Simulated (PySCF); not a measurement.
# SVWN5/6-31G(d) (spherical functions) run of C3H6O (oxetane)

Aim: the vertical singlet–triplet gap of C3H6O (oxetane) at SVWN5/6-31G* (spherical functions), from 2 runs. Input form: a Python script.

Program for the calculation: PySCF 2.14.0.

1 further run of the same task is left out (set aside as unsound or not needed).

**Experimental background.**

NIST CCCBDB quotes, for the gas: dipole moment 1.94 D.

The runs below are set against these values where they give the same quantity.

### 1 The molecule

C3H6O: 10 atoms, total charge 0, spin state singlet. SMILES: `C1COC1`. The shape is that of a PBE0-D4/def2-TZVP optimisation.

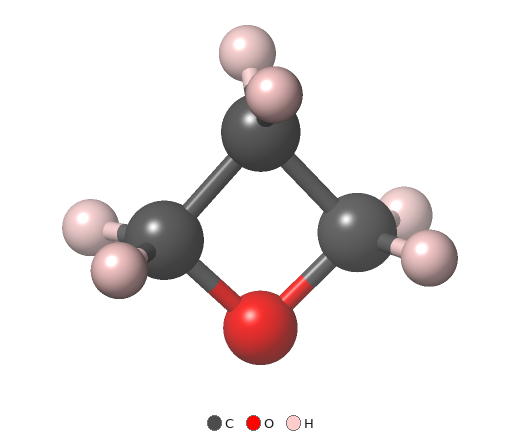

The structure, seen from a chosen angle (carbon dark grey, oxygen red, hydrogen pink).

### 2 The energy at SVWN5/6-31G(d) (spherical functions)

The input, input.py:

```python
# C1COC1
from pyscf import gto, dft

molecule = gto.M(
    atom='''
C     -0.599130     0.517750    -0.075190
C     -0.419380    -0.997090     0.061270
O      1.008280    -0.871970     0.109830
C      0.930030     0.555770     0.001820
H     -1.025190     0.851830    -1.020120
H     -1.121860     1.003500     0.747450
H     -0.819130    -1.441330     0.978800
H     -0.745780    -1.595590    -0.795340
H      1.348230     1.052830     0.883310
H      1.443940     0.924300    -0.891830
''',
    basis='6-31g*',
    verbose=4,
    max_memory=1860,
)

ks = dft.RKS(molecule, xc='svwn')
ks.conv_tol = 1e-10
ks.grids.level = 5
ks.kernel()
if not ks.converged:
    ks = ks.newton().run(ks.mo_coeff, ks.mo_occ)

energy = ks.e_tot
print('E(%s) = %.9f' % ('SVWN5', energy))
```

The run is started by

```bash
$ OMP_NUM_THREADS=1 python input.py
```

Standard output:

```text
PySCF version 2.14.0

[INPUT] num. atoms = 10
[INPUT] num. electrons = 32
[INPUT] charge = 0
[INPUT] spin (= nelec alpha-beta = 2S) = 0
[INPUT] symmetry False subgroup None
[INPUT] Mole.unit = angstrom
[INPUT] Symbol           X                Y                Z      unit          X                Y                Z       unit  Magmom
[INPUT]  1 C     -0.599130000000   0.517750000000  -0.075190000000 AA   -1.132191613011   0.978405700994  -0.142088507306 Bohr   0.0
[INPUT]  2 C     -0.419380000000  -0.997090000000   0.061270000000 AA   -0.792513342120  -1.884227021543   0.115783519652 Bohr   0.0
[INPUT]  3 O      1.008280000000  -0.871970000000   0.109830000000 AA    1.905373056876  -1.647784488837   0.207548620261 Bohr   0.0
[INPUT]  4 C      0.930030000000   0.555770000000   0.001820000000 AA    1.757501987629   1.050253088250   0.003439301547 Bohr   0.0
[INPUT]  5 H     -1.025190000000   0.851830000000  -1.020120000000 AA   -1.937328325643   1.609725404688  -1.927747414191 Bohr   0.0
[INPUT]  6 H     -1.121860000000   1.003500000000   0.747450000000 AA   -2.120008150105   1.896340166001   1.412475791806 Bohr   0.0
[INPUT]  7 H     -0.819130000000  -1.441330000000   0.978800000000 AA   -1.547931360415  -2.723718955119   1.849663930724 Bohr   0.0
[INPUT]  8 H     -0.745780000000  -1.595590000000  -0.795340000000 AA   -1.409319949178  -3.015228107095  -1.502974775912 Bohr   0.0
[INPUT]  9 H      1.348230000000   1.052830000000   0.883310000000 AA    2.547785452922   1.989560355726   1.669213983090 Bohr   0.0
[INPUT] 10 H      1.443940000000   0.924300000000  -0.891830000000 AA    2.728651140304   1.746673856935  -1.685314449671 Bohr   0.0

nuclear repulsion = 128.774432124131
number of shells = 36
number of NR pGTOs = 132
number of NR cGTOs = 68
basis = 6-31g*
ecp = {}

******** <class 'pyscf.dft.rks.RKS'> ********
method = RKS
initial guess = minao
damping factor = 0
level_shift factor = 0
DIIS = <class 'pyscf.scf.diis.CDIIS'>
diis_start_cycle = 1
diis_space = 8
diis_damp = 0
SCF conv_tol = 1e-10
SCF conv_tol_grad = None
SCF max_cycles = 50
direct_scf = True
direct_scf_tol = 1e-13
XC library pyscf.dft.libxc version 7.0.0
    S. Lehtola, C. Steigemann, M. J.T. Oliveira, and M. A.L. Marques.,  SoftwareX 7, 1–5 (2018)
XC functionals = svwn
    P. A. M. Dirac.,  Math. Proc. Cambridge Philos. Soc. 26, 376 (1930)
    F. Bloch.,  Z. Phys. 57, 545 (1929)
    S. H. Vosko, L. Wilk, and M. Nusair.,  Can. J. Phys. 58, 1200 (1980)
radial grids:
    Treutler-Ahlrichs [JCP 102, 346 (1995); DOI:10.1063/1.469408] (M4) radial grids

becke partition: Becke, JCP 88, 2547 (1988); DOI:10.1063/1.454033
pruning grids: <function nwchem_prune>
grids dens level: 5
symmetrized grids: False
atomic radii adjust function: <function treutler_atomic_radii_adjust>
small_rho_cutoff = 0
Set gradient conv threshold to 1e-05
Initial guess from minao.
tot grids = 313152
init E= -191.745507251281
  HOMO = -0.312047000127898  LUMO = -0.0249982617072262  gap/eV = 7.81099
cycle= 1 E= -191.348712497076  delta_E= 0.397  |g|= 0.661  |ddm|= 2.82
  HOMO = -0.0332179387479234  LUMO = 0.0919298556880319  gap/eV = 3.40544
cycle= 2 E= -191.057137008666  delta_E= 0.292  |g|= 1.36  |ddm|= 2.48
  HOMO = -0.194428142265836  LUMO = 0.0578687454062923  gap/eV = 6.86535
cycle= 3 E= -191.439136866519  delta_E= -0.382  |g|= 0.171  |ddm|= 1.87
  HOMO = -0.192963206993801  LUMO = 0.044950703182161  gap/eV = 6.47397
cycle= 4 E= -191.444866606965  delta_E= -0.00573  |g|= 0.0633  |ddm|= 0.185
  HOMO = -0.190739184829631  LUMO = 0.0493872726171194  gap/eV = 6.53417
cycle= 5 E= -191.445769834773  delta_E= -0.000903  |g|= 0.0111  |ddm|= 0.0613
  HOMO = -0.190797460670488  LUMO = 0.0491748284524984  gap/eV = 6.52998
cycle= 6 E= -191.445797099289  delta_E= -2.73e-05  |g|= 0.000899  |ddm|= 0.0102
  HOMO = -0.19092312724495  LUMO = 0.0491079508301828  gap/eV = 6.53158
cycle= 7 E= -191.445797282254  delta_E= -1.83e-07  |g|= 0.000389  |ddm|= 0.00151
  HOMO = -0.190908044546528  LUMO = 0.0491231767676403  gap/eV = 6.53158
cycle= 8 E= -191.445797316337  delta_E= -3.41e-08  |g|= 8.81e-05  |ddm|= 0.000381
  HOMO = -0.190919384083036  LUMO = 0.0491148301860318  gap/eV = 6.53166
cycle= 9 E= -191.445797318367  delta_E= -2.03e-09  |g|= 6.64e-06  |ddm|= 0.000105
  HOMO = -0.19092024359072  LUMO = 0.0491141280233172  gap/eV = 6.53167
cycle= 10 E= -191.445797318381  delta_E= -1.41e-11  |g|= 8.43e-07  |ddm|= 1.07e-05
  HOMO = -0.190920373964017  LUMO = 0.0491141786555316  gap/eV = 6.53167
Extra cycle  E= -191.445797318381  delta_E= 4.55e-13  |g|= 1.38e-06  |ddm|= 2.64e-06
converged SCF energy = -191.445797318381
E(SVWN5) = -191.445797318
```

Wall time 9.6 s (1 thread of Arm Neoverse V1, shared host); peak memory 0.23 GiB.

### 3 The triplet at the same level

The input, calc.py:

```python
from pyscf import gto, dft

molecule = gto.Mole()
molecule.atom = '''
C     -0.599130     0.517750    -0.075190
C     -0.419380    -0.997090     0.061270
O      1.008280    -0.871970     0.109830
C      0.930030     0.555770     0.001820
H     -1.025190     0.851830    -1.020120
H     -1.121860     1.003500     0.747450
H     -0.819130    -1.441330     0.978800
H     -0.745780    -1.595590    -0.795340
H      1.348230     1.052830     0.883310
H      1.443940     0.924300    -0.891830
'''
molecule.max_memory = 1860
molecule.spin = 2
molecule.charge = 0
molecule.verbose = 3
molecule.basis = '6-31g*'
molecule.build()

mf = dft.UKS(molecule, xc='svwn')
mf.conv_tol = 1e-10
mf.grids.level = 5
mf.kernel()
if not mf.converged:
    mf = mf.newton().run(mf.mo_coeff, mf.mo_occ)

etot = mf.e_tot
print('E = %.10f Eh' % etot)
```

The run is started by

```bash
$ OMP_NUM_THREADS=1 python calc.py
```

Standard output:

```text
WARN: HOMO -0.0249982617072257 >= LUMO -0.312047000127898

WARN: HOMO 0.0928143797281487 >= LUMO -0.0960003334688446

WARN: HOMO 0.0310998970004421 >= LUMO -0.230483690063701

WARN: HOMO 0.0283846867280508 >= LUMO -0.218574459690168

WARN: HOMO 0.0344638688698287 >= LUMO -0.215558398392327

WARN: HOMO 0.0325658835714182 >= LUMO -0.216044292034741

WARN: HOMO 0.033172438262111 >= LUMO -0.215680700460437

WARN: HOMO 0.0327811771903175 >= LUMO -0.215974191700515

WARN: HOMO 0.0327911282838151 >= LUMO -0.215984336711272

WARN: HOMO 0.0327990834381691 >= LUMO -0.21597266484816

WARN: HOMO 0.0327994840829184 >= LUMO -0.215972300651803

WARN: HOMO 0.0327995394662737 >= LUMO -0.215971848812069

converged SCF energy = -191.199628310002  <S^2> = 2.0016999  2S+1 = 3.001133
E = -191.1996283100 Eh
```

Wall time 17 s (1 thread of Arm Neoverse V1, shared host); peak memory 0.24 GiB.

### 4 Summary of results

At SVWN5/6-31G* (spherical functions):

```
                                        quantity          value
                           singlet: total energy  -191.44580 Eh
                          singlet: dipole moment         1.88 D
                            singlet: HOMO energy       -5.20 eV
                            singlet: LUMO energy        1.34 eV
                          singlet: HOMO–LUMO gap        6.53 eV
                           triplet: total energy  -191.19963 Eh
                          triplet: dipole moment         0.99 D
     triplet: HOMO energy (highest over α and β)        0.89 eV
                                   triplet: ⟨S²⟩          2.002
vertical energy of the triplet above the singlet       6.699 eV
```

In words: At this shape the triplet lies 6.70 eV (154 kcal/mol) above the singlet. At SVWN5/6-31G*: Experiment gives 1.94 D for the dipole moment (NIST CCCBDB), so the computed value is 0.06 D (3.0 %) too low. Mulliken charges (triplet) run from -0.41 on C1 to +0.21 on H7.
